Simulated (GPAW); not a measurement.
**GdIn3: which magnetic order is lowest**

Wanted: the moments of GdIn3 and the energy of each order that was tried.

Program: GPAW 26.7.0. Level of theory: PBE with U = 6 eV on Gd f; plane waves with GPAW's PAW setups, scalar-relativistic. Results are calculated unless marked as measured.

## (1) The starting structure

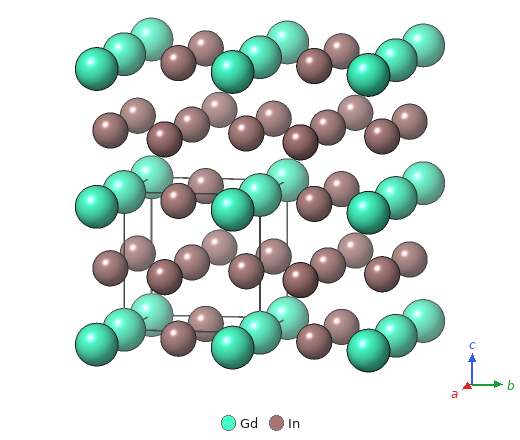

The starting structure, seen slightly off an axis (gadolinium teal, indium brown). 2×2×2 cells are drawn. Some periodic images of atoms are drawn too.

The cell comes from a database of computed structures and need not be the stable phase.

## (2) Start 1: ferro +

Parallel moments need no larger cell; this start tests for a ferromagnetic state only. A Hubbard U of customary size acts on the open shell; it was not fitted to this crystal.

order1.py

```python
import json
import numpy as np
from ase import Atoms
from ase.parallel import paropen, parprint
from gpaw import GPAW

atoms = Atoms(['Gd', 'In', 'In', 'In'],
    cell=[[4.63934027, 0.0, 0.0],
         [0.0, 4.63934027, 0.0],
         [0.0, 0.0, 4.63934027]],
    scaled_positions=[[0.0, 0.0, 0.0],
         [0.5, 0.0, 0.5],
         [0.0, 0.5, 0.5],
         [0.5, 0.5, 0.0]],
    pbc=True,
    magmoms=[7.0, 0.0, 0.0, 0.0])
atoms.calc = GPAW(mode={'name': 'pw', 'ecut': 700},
    xc='PBE',
    kpts={'size': (8, 8, 8), 'gamma': True},
    occupations={'name': 'fermi-dirac', 'width': 0.05},
    convergence={'density': 1e-05, 'energy': 1e-05},
    maxiter=200,
    setups={'Gd': ':f,6.0'},
    symmetry={'tolerance': 1e-4},
    txt='order1.txt')
e = atoms.get_potential_energy(force_consistent=True)
res = {'free_energy': e, 'energy_sigma0': atoms.get_potential_energy(), 'fermi_energy': atoms.calc.get_fermi_level()}
res['moments'] = atoms.get_magnetic_moments().tolist()
res['total'] = atoms.get_magnetic_moment()
parprint('site moments (muB):', np.round(res['moments'], 3))
parprint(f"total moment: {res['total']:.3f} muB")
parprint(f'free energy: {e:.6f} eV')
atoms.calc.write('order1.gpw')
with paropen('results.json', 'w') as f:
    json.dump(res, f)
```

Run with:

```sh
$ OMP_NUM_THREADS=1 mpirun -n 4 gpaw python order1.py > order1.log
```

Log:

```text
site moments (muB): [ 6.991 -0.01  -0.01  -0.01 ]
total moment: 7.140 muB
free energy: -23.777659 eV

--- order1.txt ---
Input parameters:
  mode=PW(ecut=700),
  convergence={'density': 1e-05, 'energy': 1e-05},
  kpts=MonkhorstPack(size=(8, 8, 8), gamma=True),
  maxiter=200,
  occupations=Occupations(name='fermi-dirac', width=0.05),
  setups={'Gd': ':f,6.0'},
  symmetry=Symmetry(tolerance=0.0001),
  xc=XC(name='PBE')

Diagonalizing LCAO Hamiltonian
Converting LCAO to pw mode
    .----------.
   /|          |
  / |          |
 *  |          |
 |  |          |
 | In          |
 |  .--In------.
 | /    In    /
 |/          /
 Gd---------*

Atoms  # Å, Bohr magnetons
|   | symbol |        x |        y |        z |    initial magnetic moments |
|---|--------|----------|----------|----------|-----------------------------|
| 0 |     Gd | 0.000000 | 0.000000 | 0.000000 | ( 0.0000,  0.0000,  7.0000) |
| 1 |     In | 2.319670 | 0.000000 | 2.319670 | ( 0.0000,  0.0000,  0.0000) |
| 2 |     In | 0.000000 | 2.319670 | 2.319670 | ( 0.0000,  0.0000,  0.0000) |
| 3 |     In | 2.319670 | 2.319670 | 0.000000 | ( 0.0000,  0.0000,  0.0000) |

Unit cell  # Å
| periodic |        x |        y |        z |  lengths |    angles |
|----------|----------|----------|----------|----------|-----------|
|      yes | 4.639340 | 0.000000 | 0.000000 | 4.639340 | 90.000000 |
|      yes | 0.000000 | 4.639340 | 0.000000 | 4.639340 | 90.000000 |
|      yes | 0.000000 | 0.000000 | 4.639340 | 4.639340 | 90.000000 |

Number of symmetries: 48

BZ-sampling:
  Number of BZ points: 512
  Number of IBZ points: 35

  Monkhorst-Pack size: [8, 8, 8]
  Monkhorst-Pack shift: [0.0625, 0.0625, 0.0625]

K-points  # in reciprocal-cell coordinates
|     |                                coordinates |     weight |
|-----|--------------------------------------------|------------|
|   0 | (  0.00000000,   0.00000000,   0.00000000) | 0.00195312 |
|   1 | (  0.12500000,   0.00000000,   0.00000000) | 0.01171875 |
|   2 | (  0.12500000,   0.12500000,   0.00000000) | 0.02343750 |
|   3 | (  0.12500000,   0.12500000,   0.12500000) | 0.01562500 |
|   4 | (  0.25000000,   0.00000000,   0.00000000) | 0.01171875 |
|   5 | (  0.25000000,   0.12500000,   0.00000000) | 0.04687500 |
|   6 | (  0.25000000,   0.12500000,   0.12500000) | 0.04687500 |
|   7 | (  0.25000000,   0.25000000,   0.00000000) | 0.02343750 |
|   8 | (  0.25000000,   0.25000000,   0.12500000) | 0.04687500 |
|   9 | (  0.25000000,   0.25000000,   0.25000000) | 0.01562500 |
| ... |                                            |            |
|  34 | (  0.50000000,   0.50000000,   0.50000000) | 0.00195312 |

Plane wave coefficients: 4224
Cutoff: 700.0 eV

Spin-components: 2 (collinear spins)
Bands:           43
Projectors:      26
Spin-degeneracy: 1
Datatype:        complex128

Parallelization:
  kpt:    4
  domain: 1
  band:   1

Density:
  Valence electrons: 57.0
  Components: 2
  Grid points: [30 30 30]
  Charge: 0.0  # |e|

Potential:
  Grid points: [30 30 30]

species:
  Gd:
    name:    Gadolinium
    Z:       64.0
    valence: 18
    core:    46
    charge:  0.0  # [|e|]
    Hubbard: {U: 6.0,  # eV
              l: 3,
              scale: True}
    compensation charges:
      type: gauss
      rc: 0.35  # [Å]
      lmax: 2
    cutoffs:
      filter: 1.17  # [Å]
      core: 1.83  # [Å]
    projectors
    | kind |    occ | energy [eV] | rcut [Å] |
    |------|--------|-------------|----------|
    |   5s |  2.000 |     -49.740 |    1.164 |
    |   6s |  2.000 |      -4.126 |    1.164 |
    |   5p |  6.000 |     -27.264 |    1.164 |
    |   6p |  0.000 |      -1.333 |    1.164 |
    |   5d |  1.000 |      -2.532 |    1.164 |
    |   4f |  7.000 |      -8.689 |    1.164 |
    |    d |        |      24.679 |    1.164 |
    |    f |        |      18.522 |    1.164 |

    Using partial waves for Gd as LCAO basis

  In:
    name:    Indium
    Z:       49.0
    valence: 13
    core:    36
    charge:  0.0  # [|e|]
    compensation charges:
      type: gauss
      rc: 0.36  # [Å]
      lmax: 2
    cutoffs:
      filter: 2.09  # [Å]
      core: 2.48  # [Å]
    projectors
    | kind |    occ | energy [eV] | rcut [Å] |
    |------|--------|-------------|----------|
    |   5s |  2.000 |      -8.203 |    1.185 |
    |   5p |  1.000 |      -2.521 |    1.244 |
    |   4d | 10.000 |     -18.629 |    1.148 |
    |    s |        |      19.008 |    1.185 |
    |    p |        |      24.691 |    1.244 |
    |    d |        |       8.583 |    1.148 |

    Using partial waves for In as LCAO basis

Reference energy: -786627.832906  # eV

eigensolver:
  PPCG
  Converge bands: occupied
  niter=2

density mixing:
  MSR1-Mixer
  Pratt-step length: 0.05
  Maximum mixing coefficient: 0.75
  Old densities: 10
  SVD Regularization: 0.005
  Good broyden scale: 1.0
  Trust region scale: 1.0
  Backstep threshold: 4.0
  History deletion threshold: 6.0
  Fourier metric: weight=20.0, sigma=0.015

occupation numbers:
  Fermi-Dirac:
    width: 0.0500  # eV

poisson solver:
  ecut: 5600.0  # eV

xc functional:
  name: PBE with 2 nearest neighbor stencil

convergence criteria:
- Maximum integral of absolute [dens]ity change: 1e-05 electrons / valence electron
- Maximum [total energy] change in last 3 cyles: 1e-05 eV / valence electron
- Maximum integral of absolute [eigenst]ate change: 4e-08 eV^2 / valence electron
maximum number of iterations: 200

SCF iterations
|iter     |      energy | eigst |  dens |  magmom |
|---------|-------------|-------|-------|---------|
|iter:   1|       0s |  -29.116629 | +0.46 |       |  +6.9999|
|iter:   2|       6s |  -26.781253 | -1.05 | -1.06 |  +6.9742|
|iter:   3|      12s |  -25.092910 | -1.28 | -1.22 |  +7.0256|
|iter:   4|      18s |  -23.804193 | -1.06 | -1.32 |  +7.1162|
|iter:   5|      24s |  -23.993535 | -1.30 | -1.54 |  +7.1945|
|iter:   6|      29s |  -23.910759 | -2.99 | -1.65 |  +7.1630|
|iter:   7|      35s |  -23.805648 | -2.72 | -1.79 |  +7.1294|
|iter:   8|      41s |  -23.785867 | -3.45 | -2.02 |  +7.1224|
|iter:   9|      47s |  -23.774813 | -3.57 | -2.24 |  +7.1184|
|iter:  10|      53s |  -23.772622 | -4.25 | -2.60 |  +7.1211|
|iter:  11|      59s |  -23.771078 | -4.03 | -2.79 |  +7.1306|
|iter:  12|      65s |  -23.771055 | -4.98 | -3.52 |  +7.1361|
|iter:  13|      71s |  -23.771057c| -6.63 | -4.03 |  +7.1387|
|iter:  14|      77s |  -23.771057c| -7.69c| -4.49 |  +7.1401|
|iter:  15|      80s |  -23.771057c| -8.14c| -5.10c|  +7.1402|

Converged in 15 steps
Energy contributions relative to reference atoms: (reference = -786627.832906)

Energy contributions:
  Kinetic:          70.366890
  Coulomb:         -61.705839
  Zero:              0.017119
  External:          0.000000
  Xc:              -32.442624
  Entropy:          -0.013203
  Spinorbit:         0.000000
  ----------------------------
  Free energy:     -23.777659
  Extrapolated:    -23.771057

dipole moment: (-41.594257, -41.594257, -41.594257)  # |e|*Ang

Total magnetic moment: (0.000000, 0.000000, 7.140160)

Local magnetic moments
|        x |        y |         z |
|----------|----------|-----------|
| 0.000000 | 0.000000 |  6.991493 |  # Gd   0
| 0.000000 | 0.000000 | -0.010010 |  # In   1
| 0.000000 | 0.000000 | -0.010010 |  # In   2
| 0.000000 | 0.000000 | -0.010010 |  # In   3

Fermi level: 8.654
Eigenvalues  # (at kpt = [0.000, 0.000, 0.000])
| band index |      eig [eV] | occ [0-1] |      eig [eV] | occ [0-1] |
|------------|---------------|-----------|---------------|-----------|
|          0 |       -36.866 |     1.000 |       -33.691 |     1.000 |
|        ... |               |           |               |           |
|         21 |         0.687 |     1.000 |         5.824 |     1.000 |
|         22 |         0.687 |     1.000 |         7.235 |     1.000 |
|         23 |         0.692 |     1.000 |         7.235 |     1.000 |
|         24 |         0.692 |     1.000 |         7.235 |     1.000 |
|         25 |         0.692 |     1.000 |        11.229 |     0.000 |
|         26 |         0.700 |     1.000 |        11.229 |     0.000 |
|         27 |         5.710 |     1.000 |        11.229 |     0.000 |
|         28 |         5.710 |     1.000 |        11.297 |     0.000 |
|         29 |         7.209 |     1.000 |        11.297 |     0.000 |
|         30 |         7.209 |     1.000 |        11.297 |     0.000 |
|         31 |         7.209 |     1.000 |        11.605 |     0.000 |
|         32 |        10.454 |     0.000 |        11.916 |     0.000 |
|         33 |        10.454 |     0.000 |        12.047 |     0.000 |
|         34 |        10.454 |     0.000 |        12.047 |     0.000 |
|         35 |        11.371 |     0.000 |        12.047 |     0.000 |
|        ... |               |           |               |           |
|         42 |        15.544 |     0.000 |        15.707 |     0.000 |

No gap
No difference between direct/indirect transitions
```

Run time: 92 s. Hardware: 4 MPI ranks of Arm Neoverse V1, shared host; peak memory 1.2 GiB.

Spin moment in the augmentation sphere by atom:

```tsv
atom	spin moment in the augmentation sphere (μB)
Gd1	6.99
In2	-0.01
In3	-0.01
In4	-0.01
```

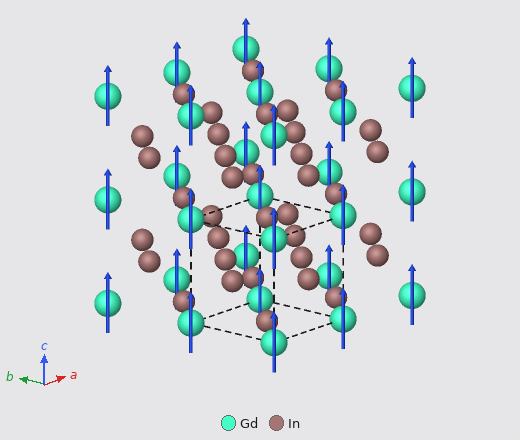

Spin moment in the augmentation sphere as arrows, the longest 6.99 μB. Up and down stand for the sign. Arrows give size and sign along the axis of quantisation, drawn up and down the page. 2×2×2 cells are drawn. Some periodic images of atoms are drawn too.

This step gave:

- magnetization: 7.140 μB
- final state: ferromagnetic

After 15 cycles the largest moment stands at 6.99 μB.

## (3) Run 2 (antiferro q=(1/2,1/2,1/2) +-)

An opposed order shows whether the pairs that it reverses prefer unlike signs.

The cell is doubled to 8 atoms to hold this order. Its mesh is chosen so that both cells sample the same points.

order2.py

```python
import json
import numpy as np
from ase import Atoms
from ase.parallel import paropen, parprint
from gpaw import GPAW

atoms = Atoms(['Gd', 'Gd', 'In', 'In', 'In', 'In', 'In', 'In'],
    cell=[[9.27868054, 0.0, 0.0],
         [4.63934027, 4.63934027, 0.0],
         [4.63934027, 0.0, 4.63934027]],
    scaled_positions=[[0.0, 0.0, 0.0],
         [0.5, 0.0, 0.0],
         [0.0, 0.0, 0.5],
         [0.5, 0.0, 0.5],
         [0.5, 0.5, 0.5],
         [0.0, 0.5, 0.5],
         [0.0, 0.5, 0.0],
         [0.5, 0.5, 0.0]],
    pbc=True,
    magmoms=[7.0, -7.0, 0.0, 0.0, 0.0, 0.0, 0.0, 0.0])
atoms.calc = GPAW(mode={'name': 'pw', 'ecut': 700},
    xc='PBE',
    kpts={'size': (4, 8, 8), 'gamma': True},
    occupations={'name': 'fermi-dirac', 'width': 0.05},
    convergence={'density': 1e-05, 'energy': 1e-05},
    maxiter=200,
    setups={'Gd': ':f,6.0'},
    symmetry={'tolerance': 1e-4},
    txt='order2.txt')
e = atoms.get_potential_energy(force_consistent=True)
res = {'free_energy': e, 'energy_sigma0': atoms.get_potential_energy(), 'fermi_energy': atoms.calc.get_fermi_level()}
res['moments'] = atoms.get_magnetic_moments().tolist()
res['total'] = atoms.get_magnetic_moment()
parprint('site moments (muB):', np.round(res['moments'], 3))
parprint(f"total moment: {res['total']:.3f} muB")
parprint(f'free energy: {e:.6f} eV')
atoms.calc.write('order2.gpw')
with paropen('results.json', 'w') as f:
    json.dump(res, f)
```

Run with:

```sh
$ OMP_NUM_THREADS=1 mpirun -n 4 gpaw python order2.py > order2.log
```

Log:

```text
UserWarning: Initial realspace grid (60,42,42) inconsistent with symmetries.
UserWarning: Initial realspace grid (60,42,42) inconsistent with symmetries.
UserWarning: Initial realspace grid (60,42,42) inconsistent with symmetries.
UserWarning: Initial realspace grid (60,42,42) inconsistent with symmetries.
UserWarning: Using symmetrized grid: (60,60,60).

UserWarning: Using symmetrized grid: (60,60,60).

UserWarning: Using symmetrized grid: (60,60,60).

UserWarning: Using symmetrized grid: (60,60,60).

site moments (muB): [ 7.001 -7.001  0.     0.     0.     0.     0.     0.   ]
total moment: 0.000 muB
free energy: -47.564801 eV

--- order2.txt ---
Input parameters:
  mode=PW(ecut=700),
  convergence={'density': 1e-05, 'energy': 1e-05},
  kpts=MonkhorstPack(size=(4, 8, 8), gamma=True),
  maxiter=200,
  occupations=Occupations(name='fermi-dirac', width=0.05),
  setups={'Gd': ':f,6.0'},
  symmetry=Symmetry(tolerance=0.0001),
  xc=XC(name='PBE')

Diagonalizing LCAO Hamiltonian
Converting LCAO to pw mode

                    In          In
             In          In

              In          In
       Gd          Gd

Atoms  # Å, Bohr magnetons
|   | symbol |        x |        y |        z |    initial magnetic moments |
|---|--------|----------|----------|----------|-----------------------------|
| 0 |     Gd | 0.000000 | 0.000000 | 0.000000 | ( 0.0000,  0.0000,  7.0000) |
| 1 |     Gd | 4.639340 | 0.000000 | 0.000000 | ( 0.0000,  0.0000, -7.0000) |
| 2 |     In | 2.319670 | 0.000000 | 2.319670 | ( 0.0000,  0.0000,  0.0000) |
| 3 |     In | 6.959010 | 0.000000 | 2.319670 | ( 0.0000,  0.0000,  0.0000) |
| 4 |     In | 9.278681 | 2.319670 | 2.319670 | ( 0.0000,  0.0000,  0.0000) |
| 5 |     In | 4.639340 | 2.319670 | 2.319670 | ( 0.0000,  0.0000,  0.0000) |
| 6 |     In | 2.319670 | 2.319670 | 0.000000 | ( 0.0000,  0.0000,  0.0000) |
| 7 |     In | 6.959010 | 2.319670 | 0.000000 | ( 0.0000,  0.0000,  0.0000) |

Unit cell  # Å
| periodic |        x |        y |        z |  lengths |    angles |
|----------|----------|----------|----------|----------|-----------|
|      yes | 9.278681 | 0.000000 | 0.000000 | 9.278681 | 60.000000 |
|      yes | 4.639340 | 4.639340 | 0.000000 | 6.561018 | 45.000000 |
|      yes | 4.639340 | 0.000000 | 4.639340 | 6.561018 | 45.000000 |

Number of symmetries: 16

BZ-sampling:
  Number of BZ points: 256
  Number of IBZ points: 39

  Monkhorst-Pack size: [4, 8, 8]
  Monkhorst-Pack shift: [0.125, 0.0625, 0.0625]

Plane wave coefficients: 8424
Cutoff: 700.0 eV

Spin-components: 2 (collinear spins)
Bands:           73
Projectors:      52
Spin-degeneracy: 1
Datatype:        complex128

Parallelization:
  kpt:    4
  domain: 1
  band:   1

Density:
  Valence electrons: 114.0
  Components: 2
  Grid points: [60 60 60]
  Charge: 0.0  # |e|

Potential:
  Grid points: [60 60 60]

[... setups left out ...]
Reference energy: -1573255.665811  # eV

eigensolver:
  PPCG
  Converge bands: occupied
  niter=2

density mixing:
  MSR1-Mixer
  Pratt-step length: 0.05
  Maximum mixing coefficient: 0.75
  Old densities: 10
  SVD Regularization: 0.005
  Good broyden scale: 1.0
  Trust region scale: 1.0
  Backstep threshold: 4.0
  History deletion threshold: 6.0
  Fourier metric: weight=20.0, sigma=0.015

occupation numbers:
  Fermi-Dirac:
    width: 0.0500  # eV

poisson solver:
  ecut: 5600.0  # eV

xc functional:
  name: PBE with 2 nearest neighbor stencil

convergence criteria:
- Maximum integral of absolute [dens]ity change: 1e-05 electrons / valence electron
- Maximum [total energy] change in last 3 cyles: 1e-05 eV / valence electron
- Maximum integral of absolute [eigenst]ate change: 4e-08 eV^2 / valence electron
maximum number of iterations: 200

SCF iterations
|iter     |      energy | eigst |  dens |  magmom |
|---------|-------------|-------|-------|---------|
|iter:   1|       0s |  -58.230377 | +1.02 |       |  +0.0000|
|iter:   2|      61s |  -53.347877 | -0.34 | -1.04 |  +0.0000|
|iter:   3|     122s |  -50.337138 | -0.68 | -1.23 |  -0.0000|
|iter:   4|     182s |  -47.570329 | -0.20 | -1.33 |  -0.0000|
|iter:   5|     241s |  -48.200957 | -0.24 | -1.58 |  -0.0000|
|iter:   6|     300s |  -47.956387 | -1.65 | -1.65 |  +0.0000|
|iter:   7|     360s |  -47.626517 | -1.48 | -1.77 |  +0.0000|
|iter:   8|     420s |  -47.606429 | -2.85 | -2.01 |  +0.0000|
|iter:   9|     480s |  -47.548602 | -2.09 | -2.12 |  +0.0000|
|iter:  10|     539s |  -47.555398 | -3.26 | -2.64 |  -0.0000|
|iter:  11|     599s |  -47.553741 | -3.66 | -2.77 |  -0.0000|
|iter:  12|     658s |  -47.552874 | -3.51 | -3.14 |  -0.0000|
|iter:  13|     717s |  -47.552888c| -4.79 | -4.05 |  +0.0000|
|iter:  14|     776s |  -47.552889c| -5.73 | -4.41 |  -0.0000|
|iter:  15|     836s |  -47.552889c| -6.48 | -4.86 |  +0.0000|
|iter:  16|     896s |  -47.552889c| -7.16 | -5.48c|  -0.0000|
|iter:  17|     930s |  -47.552889c| -7.66c| -5.70c|  +0.0000|

Converged in 17 steps
Energy contributions relative to reference atoms: (reference = -1573255.665811)

Energy contributions:
  Kinetic:         140.432472
  Coulomb:        -123.118892
  Zero:              0.040809
  External:          0.000000
  Xc:              -64.895366
  Entropy:          -0.023824
  Spinorbit:         0.000000
  ----------------------------
  Free energy:     -47.564801
  Extrapolated:    -47.552889

dipole moment: (-312.232488, -83.189673, -83.189673)  # |e|*Ang

Total magnetic moment: (0.000000, 0.000000, 0.000000)

Local magnetic moments
|        x |        y |         z |
|----------|----------|-----------|
| 0.000000 | 0.000000 |  7.001063 |  # Gd   0
| 0.000000 | 0.000000 | -7.001063 |  # Gd   1
| 0.000000 | 0.000000 |  0.000000 |  # In   2
| 0.000000 | 0.000000 |  0.000000 |  # In   3
| 0.000000 | 0.000000 |  0.000000 |  # In   4
| 0.000000 | 0.000000 |  0.000000 |  # In   5
| 0.000000 | 0.000000 |  0.000000 |  # In   6
| 0.000000 | 0.000000 |  0.000000 |  # In   7

Fermi level: 8.640
Eigenvalues  # (at kpt = [0.000, 0.000, 0.000])
| band index |      eig [eV] | occ [0-1] |      eig [eV] | occ [0-1] |
|------------|---------------|-----------|---------------|-----------|
|          0 |       -36.866 |     1.000 |       -36.866 |     1.000 |
|        ... |               |           |               |           |
|         50 |         5.765 |     1.000 |         5.765 |     1.000 |
|         51 |         5.765 |     1.000 |         5.765 |     1.000 |
|         52 |         6.521 |     1.000 |         6.521 |     1.000 |
|         53 |         6.521 |     1.000 |         6.521 |     1.000 |
|         54 |         6.521 |     1.000 |         6.521 |     1.000 |
|         55 |         7.232 |     1.000 |         7.232 |     1.000 |
|         56 |         7.232 |     1.000 |         7.232 |     1.000 |
|         57 |         7.232 |     1.000 |         7.232 |     1.000 |
|         58 |        10.657 |     0.000 |        10.657 |     0.000 |
|         59 |        10.780 |     0.000 |        10.780 |     0.000 |
|         60 |        10.780 |     0.000 |        10.780 |     0.000 |
|         61 |        11.513 |     0.000 |        11.513 |     0.000 |
|         62 |        11.513 |     0.000 |        11.513 |     0.000 |
|         63 |        11.513 |     0.000 |        11.513 |     0.000 |
|         64 |        11.539 |     0.000 |        11.539 |     0.000 |
|         65 |        11.674 |     0.000 |        11.674 |     0.000 |
|        ... |               |           |               |           |
|         72 |        13.043 |     0.000 |        13.043 |     0.000 |

No gap
No difference between direct/indirect transitions
```

The job ended after 17 min (4 MPI ranks; peak memory 4.2 GiB).

Spin moment in the augmentation sphere by atom:

```tsv
atom	spin moment in the augmentation sphere (μB)
Gd1	7.00
Gd2	-7.00
In3	0.00
In4	0.00
In5	0.00
In6	0.00
In7	0.00
In8	0.00
```

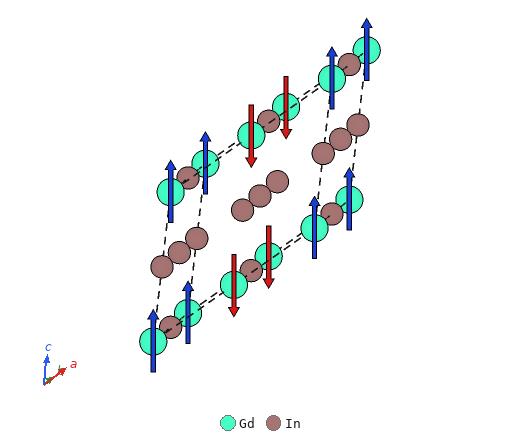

Spin moment in the augmentation sphere as arrows, the longest 7.00 μB. Up and down stand for the sign. Arrows give size and sign along the axis of quantisation, drawn up and down the page. The two directions have two colours. Some periodic images of atoms are drawn too.

Read from the output:

| Item | Value |
| --- | --- |
| magnetization | 0 μB |
| final state | antiferromagnetic |

It lies 4.74 meV a seeded atom under the first start, and its largest moment is 7.00 μB against 6.99 μB.

(Continued in part 2 of 2.)

[Logs and program files are shortened in this print: banners, set-up blocks, solver, clock and traceback lines can be left out without a mark of their own.]

[Logs are printed without paths, hosts, clocks, repeated set-up lines and the standing remarks that a program may print on its own settings, such as how far it seeks lower states.]

[Hosts, paths, dates, database ids (printed as entryN), source tags and the programs' standing remarks are cut or masked in the printed files.]

[Where a cell is said to come from a database of computed structures, the database is the Materials Project.]
